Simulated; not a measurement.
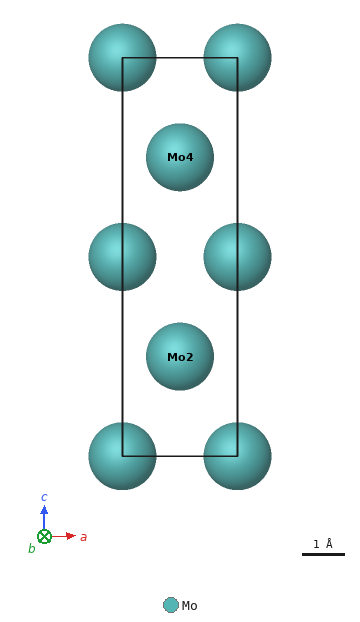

*The structure as given in the input (spheres-only view of the cell of the calculation, along the b axis; atoms are numbered from 1 in the order of the input). An atom can appear more than once, as a periodic image.*

**Run report: Mo, single-point calculation**

The run: single-point calculation of Mo (P6/mmm, 4 atoms in the cell). Method and program: DFT r2SCAN, scalar-relativistic, plane waves, PAW, no spin polarisation.

The structure derives from a Materials Project entry. It belongs to a series of runs on one base structure; here: the relaxed cell repeated 4 times. Figures and captions count atoms from 1; the log counts them from 0 in places.

Log:
```
Engine: dft, aarch64-unknown-linux-gnu
Pseudopotentials: kind: paw
Pseudopotential: Mo, paw, valence charge 14, recommended cutoff 500 eV (meta_gga), Mo.paw
Functional definition: r2SCAN
  parameter k0 = 0.174
  parameter k1 = 0.065
  parameter a1 = 4.9479
  exchange = r2scan_x(k0 = k0, k1 = k1, a1 = a1)
  correlation = r2scan_c
Crystal: 4 atoms, lattice volume = 66.324 Å³
Basis set: ecut = 500 eV, 1681 PW (Γ), exchange–correlation on 96×80×288 points (64 copies of the dense FFT grid, shifted against one another)
Bands: 34, of which v1, the nominal top of the filled ones, is band 28 counted from 1 (27 counted from 0)
Symmetry: 32 space group operations
Space group: P6/mmm (ITA 191), of the structure as read, at distance tolerance 4.0e-5 Å
k-points: 528 of 2898
Non-local potential: Mo, projectors of the file, l = 0: 3, l = 1: 2, l = 2: 2, l = 3: 1
PAW form: soft (Blöchl's): semilocal exchange-correlation on the pseudo side does not see the compensation charge
PAW frozen core: Mo, regenerated for the run's functional (the file was generated under x = pbe(κ = 0.804, μ = 0.2195149727645171), c = pbe(β = 0.06672455060314922))
PAW one-centre angular grid: Mo, 590 points (default); XC on 160 Gauss nodes
Initial density: superposition of atomic densities (neutral atoms: chi_scale 0, normalization atom), corrected by the library's trained network
Initial wavefunctions: pseudopotential atomic-orbital guess
Functional: x = r2scan, c = r2scan; τ floored in thin density (d = 2e-4 eV/Å³)
SCF iter   1: F=—  HF=-19866.674201 eV  |F-HF|=—  |Δ(HF+E_count)|=         —  Δρ=1.18e-2  dr2=5.65e-2  dr2_τ=5.92e-2  ethr=1.77e-3  ⟨swp⟩=5.0  Hψ=61692  notcnv=0
preconditioner: auto → Kerker (q_TF=auto, 2.652 Å⁻¹)  [metal: Δε(μ)=0.001 eV  Ē_g=4.302 eV  σ=0.150 eV  W_gap=0.01  n_scr=24 (ndim 8)  ℏωp=22.3 eV  f_vac=0.000  D(μ)=3.58/eV (n_scr^D=32)]
SCF iter   2: F=—  HF=-19866.675111 eV  |F-HF|=—  |Δ(HF+E_count)|=   9.10e-4  Δρ=6.37e-3  dr2=1.45e-2  dr2_τ=6.37e-4  ethr=1.01e-4  ⟨swp⟩=2.6  Hψ=34579  notcnv=0  defer=1
SCF iter   3: F=—  HF=-19866.673909 eV  |F-HF|=—  |Δ(HF+E_count)|=   1.20e-3  Δρ=8.06e-4  dr2=1.79e-4  dr2_τ=6.59e-6  ethr=2.59e-5  ⟨swp⟩=2.2  Hψ=29649  notcnv=0  defer=1
SCF iter   4: F=—  HF=-19866.674110 eV  |F-HF|=—  |Δ(HF+E_count)|=   2.00e-4  Δρ=1.91e-4  dr2=9.45e-6  dr2_τ=2.28e-6  ethr=3.20e-7  ⟨swp⟩=2.0  Hψ=28036  notcnv=0  defer=1
SCF iter   5: F=—  HF=-19866.674117 eV  |F-HF|=—  |Δ(HF+E_count)|=   7.10e-6  Δρ=3.06e-5  dr2=3.91e-7  dr2_τ=7.33e-8  ethr=1.69e-8  ⟨swp⟩=2.6  Hψ=32705  notcnv=0  defer=1
SCF iter   6: F=-19866.674117 eV  HF=-19866.674117 eV  |F-HF|=5.30e-9  |Δ(HF+E_count)|=   3.88e-7  Δρ=5.02e-6  dr2=1.13e-8  dr2_τ=3.20e-9  ethr=1.79e-10  ⟨swp⟩=10.5  Hψ=116038  notcnv=0
SCF 1 converged in 6 iterations: F = -19866.674117 eV  dr2 = 1.13e-8
  greatest PAW one-centre occupation: 0.997 electrons in one spin orbital (limit 2), on the Mo atom at site 3 (counted from 0), in its partial waves of l = 0
SCF converged after 6 iterations
Free energy (F): -19866.674117 eV
Harris-Foulkes:  -19866.674117 eV  (|F-HF|=5.30e-9)
Internal energy: -19866.633851 eV  (E = F + TS)
E sigma→0 (E₀):  -19866.653984 eV
Entropy (-TS):   -0.040266 eV (-10.066 meV/atom)
Fermi energy:    19.570973 eV
--- Per-component energies (eV) ---
  E_band       = -339.544531
  E_kinetic    = 1763.701954
  E_local      = -3437.094953  (includes V_loc(G=0)·N_el)
  E_nonlocal   = 576.864797
  E_hartree    = 1146.762664
  E_xc         = -712.099165
  E_vxc        = -1022.903589  (∫ρ·V_xc dr)
  E_paw        = -12871.502176  (= ΣΔE_a)
  E_vpaw       = -581.901054  (= ΣTr[D̂ρ^β])
  E_aug_tail   = 0.000012  (compensation charges beyond the density's cutoff)
  E_vtau       = 68.261473  (kinetic-family band-sum trace: ∫τ·v_τ [+ j·A + Jᵃ·Aᵃ] dr)
  E_ewald      = -6332.382169
  E_core_change = -0.884815  (= ΣΔE_core)
  E_smearing   = -0.040266  (= −TS)
  E_closure    = -0.000000  (closes the sum)
  Σ components = -19866.674117   (vs F -19866.674117, Δ=0.00e0)
--- Forces (eV/Å), atoms counted from 1 ---
  atom   1  Mo     0.00000000    -0.00000000     0.00000000
  atom   2  Mo    -0.00000000     0.00000000     0.00000000
  atom   3  Mo     0.00000000    -0.00000000     0.00000000
  atom   4  Mo    -0.00000000     0.00000000    -0.00000000
  max |Σ_I F_I| component: 3.23e-29 eV/Å
--- Stress (GPa, compression-positive) ---
        0.597521      -0.021307       0.000000
       -0.021307       0.622123       0.000000
       -0.000000      -0.000000      -1.710389
  P = ⅓ Tr σ = -0.1636 GPa (-1.636 kbar)
--- Band table (eV; the first three rows and the last of 528) ---
  k-point 0: bands = ["-43.4711", "-43.3554", "-43.3554", "-43.2371", "-17.3922", "-16.7093", "-16.7093", "-16.3044", "-16.1443", "-16.1443", "-15.9794", "-15.9794", "-15.8313", "-15.7560", "-15.7560", "-15.6796", "12.4011", "14.2687", "14.2687", "14.3941", "14.8573", "15.5650", "15.5650", "16.0902", "17.6337", "17.6337", "18.6038", "18.6042", "20.4562", "20.7578", "20.7578", "20.8913", "22.2013", "22.2013"]
  k-point 1: bands = ["-43.4672", "-43.3855", "-43.3250", "-43.2412", "-17.3696", "-16.8902", "-16.5254", "-16.2990", "-16.1862", "-16.1021", "-16.0052", "-15.9851", "-15.8288", "-15.7756", "-15.7363", "-15.6823", "12.4727", "13.8611", "14.4228", "14.5609", "14.8867", "15.4648", "15.5865", "16.0524", "17.5762", "17.9961", "18.5306", "18.6683", "20.1381", "20.2946", "20.9314", "21.4403", "21.8320", "22.5986"]
  k-point 2: bands = ["-43.4557", "-43.4135", "-43.2965", "-43.2531", "-17.3031", "-17.0560", "-16.3509", "-16.2832", "-16.2249", "-16.0803", "-16.0624", "-16.0018", "-15.8213", "-15.7938", "-15.7179", "-15.6899", "12.6815", "13.4185", "14.5018", "14.6618", "14.9734", "15.2904", "15.6494", "15.9457", "17.7592", "18.3279", "18.5773", "18.8602", "19.6050", "19.8540", "21.0506", "21.5088", "22.1519", "22.9996"]
  k-point 527: bands = ["-42.9732", "-42.9732", "-42.9613", "-42.9613", "-17.4979", "-17.4979", "-17.4835", "-17.4835", "-17.0162", "-17.0162", "-16.9913", "-16.9913", "-16.2480", "-16.2480", "-16.1869", "-16.1869", "14.3426", "14.3426", "14.3575", "14.3575", "16.7269", "16.7269", "16.8663", "16.8663", "18.0348", "18.0348", "18.4065", "18.4065", "22.0925", "22.0925", "22.1958", "22.1958", "25.1966", "25.1966"]
```

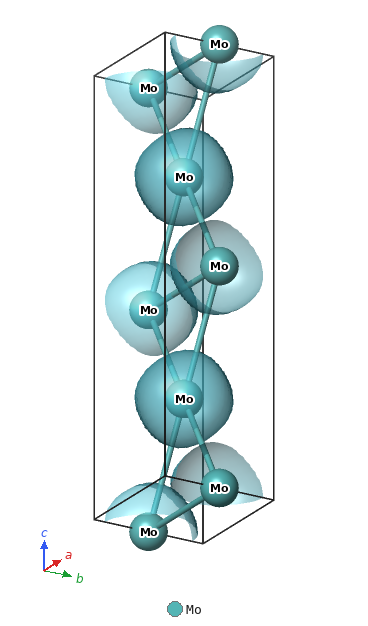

*Isosurface of the valence charge density (pseudo) at 0.8 e/Å³ (cyan), seen at an oblique angle. Sticks mark near contacts. The outline is the calculation cell.*

At this value the density breaks into separate islands; it holds about 70 % of the electrons treated as valence (semicore included). It is pinched off along the Mo–Mo (2.53 Å) and Mo–Mo (2.75 Å) contacts. On the grid the lowest density along these lines, outside the cores, is 0.55 e/Å³ (Mo–Mo, 2.53 Å) and 0.37 e/Å³ (Mo–Mo, 2.75 Å). In a PAW calculation such maps are meaningful between the atoms, not at the nuclei.

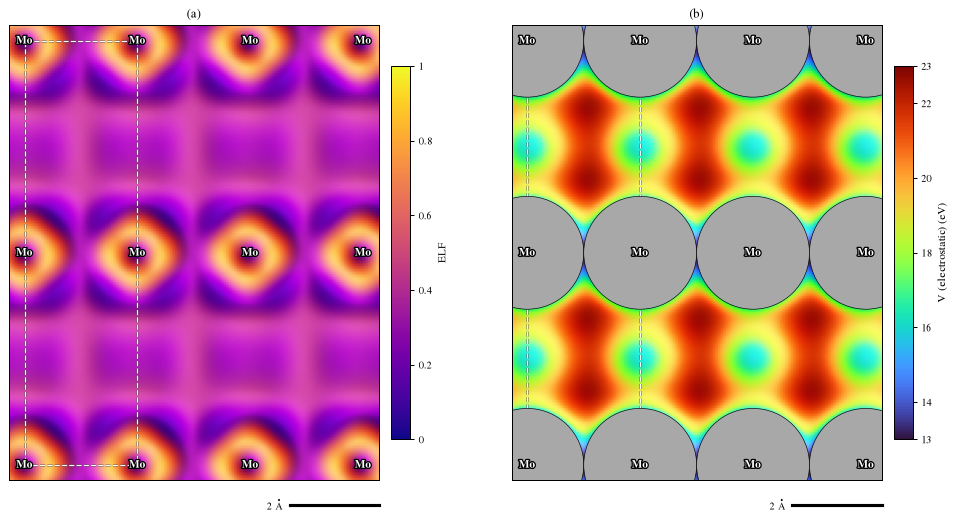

*(a) electron localisation function; (b) electrostatic potential (local pseudopotential plus Hartree) felt by an electron on the (100) plane of the calculation cell. Grey discs, where drawn, cover atomic cores.*

Atoms in the plane: Mo. Mo–Mo (2.53 Å): the ELF is about 0.35 at the midpoint; no shared electron pair. The strong features right at Mo lie inside the PAW spheres (semicore, d or f shells) and say nothing about bonding. Outside the cores the potential energy rises away from the atoms and is highest about 2.0 Å from the nearest atoms; outside the discs it spans about 9 eV, and its zero is arbitrary.

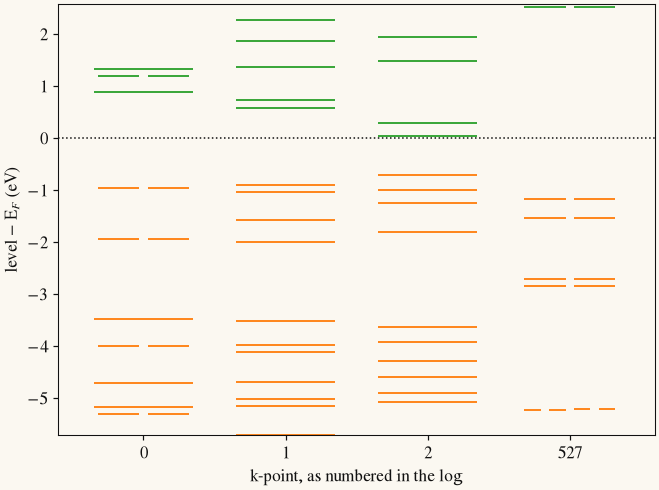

*Kohn–Sham levels near the Fermi level (dotted) at the few k-points that the log prints; levels within 0.02 eV of each other stand side by side.*

The system is metallic on the full mesh.

This output came from the following input.

The input:
```yaml
crystal:
  lattice:
    - [1.374408965, -2.3805461577, 0.0]
    - [0.0, 0.0, -2.5339005442]
    - [8.2464537897, 4.7610923154, 0.0]
  atoms:
    - { symbol: Mo, position: [1.0, 0.5, 0.0] }
    - { symbol: Mo, position: [0.5, 0.5, 0.25] }
    - { symbol: Mo, position: [0.0, 0.5, 0.5] }
    - { symbol: Mo, position: [0.5, 0.5, 0.75] }
basis:
  ecutwfc: 500
kpoints:
  mp_grid: { grid: [21, 23, 6] }
hamiltonian:
  xc: r2scan
scf:
  occupations: { method: gaussian, width: 0.15 }
output:
  forces: true
  stress: true
  eigenvalues: true
  write_density: true
  write_potential: true
  elf: true
  volumetric_format: npy
```

Command:
```bash
dft run input.yaml --threads 2 --pin off --max-ram 5120MiB --backend cpu --events-out ev --progress --plain --runs-dir out
```

Key numbers:

```json
{"quantity": "outcome", "value": "converged"}
{"quantity": "space group (tolerance 0.01 Å)", "value": "P6/mmm (191)"}
{"quantity": "electrons treated", "value": "56"}
{"quantity": "free energy", "value": "−19866.6741 eV"}
{"quantity": "Fermi energy", "value": "19.571 eV"}
{"quantity": "gap on the k-point mesh", "value": "none (metallic)"}
{"quantity": "pressure", "value": "−0.16 GPa"}
{"quantity": "largest force (length of the vector)", "value": "under 0.001 eV/Å"}
{"quantity": "hardware", "value": "2 threads of Arm Neoverse V1, 24 GiB of memory available, shared host"}
{"quantity": "wall time", "value": "87 s (CPU time 2.9 min)"}
{"quantity": "peak memory", "value": "1.2 GiB"}
```
